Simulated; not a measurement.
# CH5BS2: a spread of methods and bases

How do the results and run time of CH5BS2 respond when the settings are drawn wide?

Program: an electronic-structure code, Gaussian basis. Level of theory: the settings change from run to run. These are calculated values, not measurements.

### Step 1. The molecule

An earlier PBE0-D4 in a triple-zeta def2 set relaxation fixed the geometry.

SMILES `CSBS`, 9 atoms, charge 0, spin multiplicity 1.

Atoms are counted from 1 here; the program's logs count them from 0.

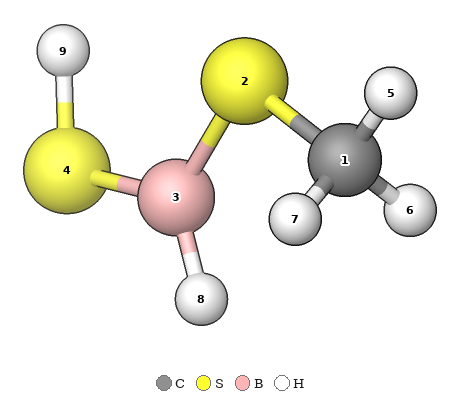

The structure; carbon grey, sulfur yellow, boron pink, hydrogen white; atoms are numbered from 1 in the order of the file.

### Step 2. wB97X-V/def2-mTZVP

File in.yaml:

```yaml
crystal:
  periodic: [false, false, false]
  atoms:
    - {symbol: C, position_ang: [-0.097420, 0.511161, -1.568769]}
    - {symbol: S, position_ang: [0.641951, 0.689081, 0.074649]}
    - {symbol: B, position_ang: [-0.144099, -0.595571, 1.012715]}
    - {symbol: S, position_ang: [0.215035, -0.888056, 2.738722]}
    - {symbol: H, position_ang: [0.340741, 1.281726, -2.202287]}
    - {symbol: H, position_ang: [-1.174888, 0.656982, -1.520617]}
    - {symbol: H, position_ang: [0.130347, -0.467876, -1.986086]}
    - {symbol: H, position_ang: [-0.951441, -1.316636, 0.511640]}
    - {symbol: H, position_ang: [1.128374, 0.082790, 2.922933]}
basis:
  gaussian: {orbitals: def2-mTZVP}
hamiltonian: {xc: {name: wB97X-V}}
```

Command:

```console
$ dft run in.yaml --threads 2 --pin off --events-out ev --progress --plain --max-ram 4352MiB
```

Output:

```text
Functional definition: wB97X-V
  name "wB97X-V"
  cite "Mardirossian & Head-Gordon, Phys. Chem. Chem. Phys. 16, 9904 (2014) doi:10.1039/C3CP54374A"
  cite "Becke, J. Chem. Phys. 107, 8554 (1997) doi:10.1063/1.475007"
  cite "Vydrov & Van Voorhis, J. Chem. Phys. 133, 244103 (2010) doi:10.1063/1.3521275"
  parameter omega = 0.3/bohr
  parameter cx = 0.167
  parameter cx1 = 0.603
  parameter cx2 = 1.194
  parameter css0 = 0.556
  parameter css1 = -0.257
  parameter cos0 = 1.219
  parameter cos1 = -1.850
  parameter b = 6.0
  parameter c = 0.01
  exchange = spin_sum(e_x_unif_sr(omega)*poly(b97_u_x, 1 - cx, cx1, cx2)) + cx*exact_x_sr(omega) + exact_x_lr(omega)
  correlation = spin_sum(e_c_pw_same_spin*poly(b97_u_same, css0, css1))
      + integral(e_c_pw_opposite_spin*poly(b97_u_opposite, cos0, cos1)) + vv10(b, c)
1036 factors; their error is unknown
275 factors; integrals over basis functions are off by at most 6.5e-6 eV
mean field evaluation 1: about -23462.2640 eV, gradient 2.5e1 eV
mean field evaluation 2: about -23463.3123 eV, gradient 1.6e1 eV
mean field evaluation 4: about -23463.8819 eV, gradient 6.9e-1 eV
mean field evaluation 8: about -23463.9365 eV, gradient 3.6e-1 eV
mean field evaluation 16: about -23463.9367 eV, gradient 5.1e-5 eV
mean field -23463.93673155 eV, -862.2837704569 hartree, gradient 5.1e-5 eV, S^2 0.000000; 0 other end points of the search recorded, 0 dependent functions left out
reference -23463.93672959 eV, -862.2837703848 hartree; 24, 24 occupied and 73, 73 virtual orbitals, 1036 factors
Total energy: -23463.93672959 eV, -862.2837703848 hartree
```

Run time: 6 s. Hardware: 2 threads of Intel Xeon Platinum 8259CL at 2.50GHz, shared host; peak memory 0.28 GiB.

### Step 3. B97M-V/def2-TZVPD

Options: charge +1, multiplicity 2, restricted open-shell orbitals, relativity set to none, high accuracy.

Changes to in.yaml since step 2:

```diff
@@ -13,3 +13,7 @@
 basis:
-  gaussian: {orbitals: def2-mTZVP}
-hamiltonian: {xc: {name: wB97X-V}}
+  gaussian: {orbitals: def2-TZVPD}
+total_charge: 1
+magnetization: {spin_polarized: false, initial_magnetization: 1}
+hamiltonian: {xc: {name: B97M-V}, pseudopotentials: {relativity: none}}
+accuracy: high
+output: {forces: true}
```

Same command.

Output:

```text
Functional definition: B97M-V
  name "B97M-V"
  cite "Mardirossian & Head-Gordon, J. Chem. Phys. 142, 074111 (2015) doi:10.1063/1.4907719"
  cite "Becke, J. Chem. Phys. 107, 8554 (1997) doi:10.1063/1.475007"
  cite "Vydrov & Van Voorhis, J. Chem. Phys. 133, 244103 (2010) doi:10.1063/1.3521275"
  # Of w^i u^j: cxij and so on, Table III.
  parameter cx00 = 1.000
  parameter cx01 = 1.308
  parameter cx02 = 1.901
  parameter cx10 = 0.416
  parameter cx11 = 3.070
  parameter css00 = 1.000
  parameter css02 = -1.855
  parameter css10 = -5.668
  parameter css32 = -20.497
  parameter css42 = -20.364
  parameter cos00 = 1.000
  parameter cos01 = 1.573
  parameter cos03 = -6.298
  parameter cos10 = 2.535
  parameter cos32 = -6.427
  parameter b = 6.0
  parameter c = 0.01
  gx(w, u) = cx00 + cx01*u + cx02*u^2 + (cx10 + cx11*u)*w
  gss(w, u) = css00 + css02*u^2 + css10*w + (css32*w^3 + css42*w^4)*u^2
  gos(w, u) = cos00 + cos01*u + cos03*u^3 + cos10*w + cos32*w^3*u^2
  exchange = spin_sum(e_x_unif_s*gx(b97_w, b97_u_x))
  correlation = spin_sum(e_c_pw_mod_same_spin*gss(b97_w, b97_u_same))
      + integral(e_c_pw_mod_opposite_spin*gos(b97_w_opposite, b97_u_opposite)) + vv10(b, c)
3485 factors; integrals over basis functions are off by at most 3.7e-9 eV
mean field evaluation 1: about -23443.5910 eV, gradient 6.3e1 eV
mean field evaluation 2: about -23443.5938 eV, gradient 6.3e1 eV
mean field evaluation 4: about -23451.7218 eV, gradient 2.3e1 eV
mean field evaluation 8: about -23454.0881 eV, gradient 2.1e0 eV
mean field evaluation 16: about -23454.1072 eV, gradient 1.9e-3 eV
mean field evaluation 32: about -23452.8459 eV, gradient 2.3e0 eV
mean field -23454.10721017 eV, -861.9225422087 hartree, gradient 9.1e-8 eV, S^2 0.750000; 4 other end points of the search recorded, 0 dependent functions left out
the calculation of the forces begins
reference -23454.10722035 eV, -861.9225425831 hartree; 24, 23 occupied and 187, 188 virtual orbitals, 3485 factors
Total energy: -23454.10722035 eV, -861.9225425831 hartree
Atom 0 at    -0.097420     0.511161    -1.568769 Å, force     0.382970     0.470304    -0.039321 eV/Å
Atom 1 at     0.641951     0.689081     0.074649 Å, force     0.005462     0.283026    -0.685613 eV/Å
Atom 2 at    -0.144099    -0.595571     1.012715 Å, force    -0.646017    -0.856003     0.282863 eV/Å
Atom 3 at     0.215035    -0.888056     2.738722 Å, force     0.054616     0.174242    -0.276085 eV/Å
Atom 4 at     0.340741     1.281726    -2.202287 Å, force    -0.039866    -0.126331     0.185078 eV/Å
Atom 5 at    -1.174888     0.656982    -1.520617 Å, force     0.026352    -0.125057     0.172364 eV/Å
Atom 6 at     0.130347    -0.467876    -1.986086 Å, force    -0.048867    -0.059511     0.199193 eV/Å
Atom 7 at    -0.951441    -1.316636     0.511640 Å, force     0.190164     0.183753     0.084404 eV/Å
Atom 8 at     1.128374     0.082790     2.922933 Å, force     0.075187     0.055578     0.077116 eV/Å
Dipole moment:     0.007024     0.114166    -0.261426 e Å
```

Wall time 2.5 min (2 threads of Intel Xeon Platinum 8259CL at 2.50GHz, shared host); peak memory 2 GiB.

Largest force 1.109 eV/Å.

### Step 4. B97/def2-mTZVPP

Set apart from the defaults: charge +1, multiplicity 2, density fitting with def2-universal-jkfit.

Changes to in.yaml since step 3:

```diff
@@ -13,7 +13,6 @@
 basis:
-  gaussian: {orbitals: def2-TZVPD}
+  gaussian: {orbitals: def2-mTZVPP, fitting: {mean_field: def2-universal-jkfit}}
 total_charge: 1
-magnetization: {spin_polarized: false, initial_magnetization: 1}
-hamiltonian: {xc: {name: B97M-V}, pseudopotentials: {relativity: none}}
-accuracy: high
+magnetization: {spin_polarized: true, initial_magnetization: 1}
+hamiltonian: {xc: {name: B97}}
 output: {forces: true}
```

Launched as before.

Output:

```text
Functional definition: B97
  name "B97"
  cite "Becke, J. Chem. Phys. 107, 8554 (1997) doi:10.1063/1.475007"
  parameter cx = 0.1943
  parameter cx0 = 0.8094
  parameter cx1 = 0.5073
  parameter cx2 = 0.7481
  parameter css0 = 0.1737
  parameter css1 = 2.3487
  parameter css2 = -2.4868
  parameter cos0 = 0.9454
  parameter cos1 = 0.7471
  parameter cos2 = -4.5961
  exchange = spin_sum(e_x_unif_s*poly(b97_u_x, cx0, cx1, cx2)) + cx*exact_x
  correlation = spin_sum(e_c_pw_same_spin*poly(b97_u_same, css0, css1, css2))
      + integral(e_c_pw_opposite_spin*poly(b97_u_opposite, cos0, cos1, cos2))
496 factors; integrals over basis functions are off by at most 3.2e-1 eV
mean field evaluation 1: about -23447.8129 eV, gradient 3.9e1 eV
mean field evaluation 2: about -23439.4433 eV, gradient 5.0e1 eV
mean field evaluation 4: about -23455.2762 eV, gradient 7.5e0 eV
mean field evaluation 8: about -23455.6588 eV, gradient 1.2e-1 eV
mean field evaluation 16: about -23455.6572 eV, gradient 2.8e-4 eV
mean field -23455.65719450 eV, -861.9795030824 hartree, gradient 4.8e-5 eV, S^2 0.765888; 0 other end points of the search recorded, 0 dependent functions left out
the calculation of the forces begins
reference -23455.65721809 eV, -861.9795039493 hartree; 24, 23 occupied and 93, 94 virtual orbitals, 496 factors
Total energy: -23455.65721809 eV, -861.9795039493 hartree
Atom 0 at    -0.097420     0.511161    -1.568769 Å, force     0.168576     0.389576    -0.447184 eV/Å
Atom 1 at     0.641951     0.689081     0.074649 Å, force     0.504223     0.685610    -0.269940 eV/Å
Atom 2 at    -0.144099    -0.595571     1.012715 Å, force    -0.943377    -1.130316     0.119324 eV/Å
Atom 3 at     0.215035    -0.888056     2.738722 Å, force     0.000266    -0.035296     0.085190 eV/Å
Atom 4 at     0.340741     1.281726    -2.202287 Å, force     0.074269     0.078382     0.011504 eV/Å
Atom 5 at    -1.174888     0.656982    -1.520617 Å, force    -0.238246    -0.069455     0.172929 eV/Å
Atom 6 at     0.130347    -0.467876    -1.986086 Å, force     0.020921    -0.292321     0.081075 eV/Å
Atom 7 at    -0.951441    -1.316636     0.511640 Å, force     0.157005     0.149465     0.075089 eV/Å
Atom 8 at     1.128374     0.082790     2.922933 Å, force     0.256363     0.224355     0.172013 eV/Å
Dipole moment:     0.012122     0.110729    -0.238605 e Å
```

Wall time 8.5 s (2 threads of Intel Xeon Platinum 8259CL at 2.50GHz, shared host); peak memory 0.32 GiB.

Largest force 1.477 eV/Å, ⟨S²⟩ 0.766.

### Step 5. B2GP-PLYP/cc-pVTZ-DK

This run has atoms shaken by 0.08 Å, density fitting with cc-pVTZ-jkfit, relativity set to none.

File in.yaml:

```yaml
crystal:
  periodic: [false, false, false]
  atoms:
    - {symbol: C, position_ang: [-0.009341, 0.609982, -1.564208]}
    - {symbol: S, position_ang: [0.593305, 0.790856, 0.038574]}
    - {symbol: B, position_ang: [-0.152097, -0.531547, 1.127857]}
    - {symbol: S, position_ang: [0.140785, -0.890557, 2.618688]}
    - {symbol: H, position_ang: [0.224029, 1.320708, -2.214990]}
    - {symbol: H, position_ang: [-1.279525, 0.674936, -1.473960]}
    - {symbol: H, position_ang: [0.071635, -0.495941, -1.959923]}
    - {symbol: H, position_ang: [-0.983608, -1.493890, 0.546191]}
    - {symbol: H, position_ang: [1.059756, 0.083755, 3.034479]}
basis:
  gaussian: {orbitals: cc-pVTZ-DK, fitting: {mean_field: cc-pVTZ-jkfit}}
hamiltonian: {xc: {name: B2GP-PLYP}, pseudopotentials: {relativity: none}}
```

Same command.

Output:

```text
Functional definition: B2GP-PLYP
  name "B2GP-PLYP"
  cite "Karton, Tarnopolsky, Lamère, Schatz & Martin, J. Phys. Chem. A 112, 12868 (2008) doi:10.1021/jp801805p"
  cite "Becke, Phys. Rev. A 38, 3098 (1988) doi:10.1103/PhysRevA.38.3098"
  cite "Lee, Yang & Parr, Phys. Rev. B 37, 785 (1988) doi:10.1103/PhysRevB.37.785"
  parameter a = 0.65
  parameter c = 0.36
  exchange = (1 - a)*b88_x + a*exact_x
  correlation = (1 - c)*lyp_c + c*(mp2_os + mp2_ss)
550 factors; integrals over basis functions are off by at most 7.3e-1 eV
mean field evaluation 1: about -23430.2207 eV, gradient 2.7e1 eV
mean field evaluation 2: about -23430.2206 eV, gradient 2.7e1 eV
mean field evaluation 4: about -23432.2267 eV, gradient 2.6e0 eV
mean field evaluation 8: about -23432.2506 eV, gradient 7.6e-2 eV
mean field evaluation 16: about -23432.2506 eV, gradient 8.3e-6 eV
mean field -23432.25057769 eV, -861.1193257802 hartree, gradient 8.3e-6 eV, S^2 0.000000; 0 other end points of the search recorded, 0 dependent functions left out
12 core orbitals not correlated: weight in the atoms' cores, before any rotation towards them, 1.000 or more for the frozen orbitals, at most 0.000 for the correlated occupied ones
reference -23432.25070072 eV, -861.1193303016 hartree; 12, 12 occupied and 174, 174 virtual orbitals, 550 factors
second order -20.22736884 eV of doubles, -0.00000000 eV of singles
WARN: the results are in doubt because the basis set is contracted for relativity, which is off
Total energy: -23439.53255350 eV, -861.3869334555 hartree
In doubt: the basis set is contracted for relativity, which is off
```

Wall time 4.2 s (2 threads of Intel Xeon Platinum 8259CL at 2.50GHz, shared host); peak memory 0.29 GiB.

### Step 6. PBE0-DH/def2-TZVPD

File in.yaml:

```yaml
crystal:
  periodic: [false, false, false]
  atoms:
    - {symbol: C, position_ang: [-0.097420, 0.511161, -1.568769]}
    - {symbol: S, position_ang: [0.641951, 0.689081, 0.074649]}
    - {symbol: B, position_ang: [-0.144099, -0.595571, 1.012715]}
    - {symbol: S, position_ang: [0.215035, -0.888056, 2.738722]}
    - {symbol: H, position_ang: [0.340741, 1.281726, -2.202287]}
    - {symbol: H, position_ang: [-1.174888, 0.656982, -1.520617]}
    - {symbol: H, position_ang: [0.130347, -0.467876, -1.986086]}
    - {symbol: H, position_ang: [-0.951441, -1.316636, 0.511640]}
    - {symbol: H, position_ang: [1.128374, 0.082790, 2.922933]}
basis:
  gaussian: {orbitals: def2-TZVPD}
hamiltonian: {xc: {name: PBE0-DH}}
output: {forces: true}
```

Launched as before.

Output:

```text
Functional definition: PBE0-DH
  name "PBE0-DH"
  cite "Brémond & Adamo, J. Chem. Phys. 135, 024106 (2011) doi:10.1063/1.3604569"
  cite "Perdew, Burke & Ernzerhof, Phys. Rev. Lett. 77, 3865 (1996) doi:10.1103/PhysRevLett.77.3865"
  parameter a = 1/2
  parameter c = 1/8
  exchange = (1 - a)*pbe_x + a*exact_x
  correlation = (1 - c)*pbe_c + c*(mp2_os + mp2_ss)
1406 factors; integrals over basis functions are off by at most 9.2e-4 eV
mean field evaluation 1: about -23452.3471 eV, gradient 3.1e1 eV
mean field evaluation 2: about -23452.5955 eV, gradient 3.1e1 eV
mean field evaluation 4: about -23454.9593 eV, gradient 3.1e0 eV
mean field evaluation 8: about -23454.9851 eV, gradient 1.3e-1 eV
mean field evaluation 16: about -23454.9852 eV, gradient 9.3e-5 eV
mean field -23454.98520970 eV, -861.9548080963 hartree, gradient 7.6e-6 eV, S^2 0.000000; 0 other end points of the search recorded, 0 dependent functions left out
12 core orbitals not correlated: weight in the atoms' cores, before any rotation towards them, 1.000 or more for the frozen orbitals, at most 0.000 for the correlated occupied ones
reference -23454.98524228 eV, -861.9548092938 hartree; 12, 12 occupied and 187, 187 virtual orbitals, 1406 factors
second order -21.06673070 eV of doubles, -0.00000000 eV of singles
the calculation of the forces begins
Total energy: -23457.61858362 eV, -862.0515828030 hartree
Atom 0 at    -0.097420     0.511161    -1.568769 Å, force    -0.001544    -0.004276     0.005758 eV/Å
Atom 1 at     0.641951     0.689081     0.074649 Å, force    -0.069530    -0.045398    -0.084510 eV/Å
Atom 2 at    -0.144099    -0.595571     1.012715 Å, force    -0.027066    -0.022602    -0.018767 eV/Å
Atom 3 at     0.215035    -0.888056     2.738722 Å, force     0.097879     0.121703    -0.026287 eV/Å
Atom 4 at     0.340741     1.281726    -2.202287 Å, force    -0.043307    -0.080021     0.071739 eV/Å
Atom 5 at    -1.174888     0.656982    -1.520617 Å, force     0.114903    -0.013145     0.000499 eV/Å
Atom 6 at     0.130347    -0.467876    -1.986086 Å, force    -0.020007     0.102948     0.048538 eV/Å
Atom 7 at    -0.951441    -1.316636     0.511640 Å, force     0.052878     0.049955     0.026493 eV/Å
Atom 8 at     1.128374     0.082790     2.922933 Å, force    -0.104205    -0.109164    -0.023462 eV/Å
Dipole moment:    -0.035123     0.098356    -0.340433 e Å
```

Wall time 23 s (2 threads of Intel Xeon Platinum 8259CL at 2.50GHz, shared host); peak memory 0.71 GiB.

Largest force 0.158 eV/Å, dipole 1.71 D.

(Part 1 of 2 ends here.)
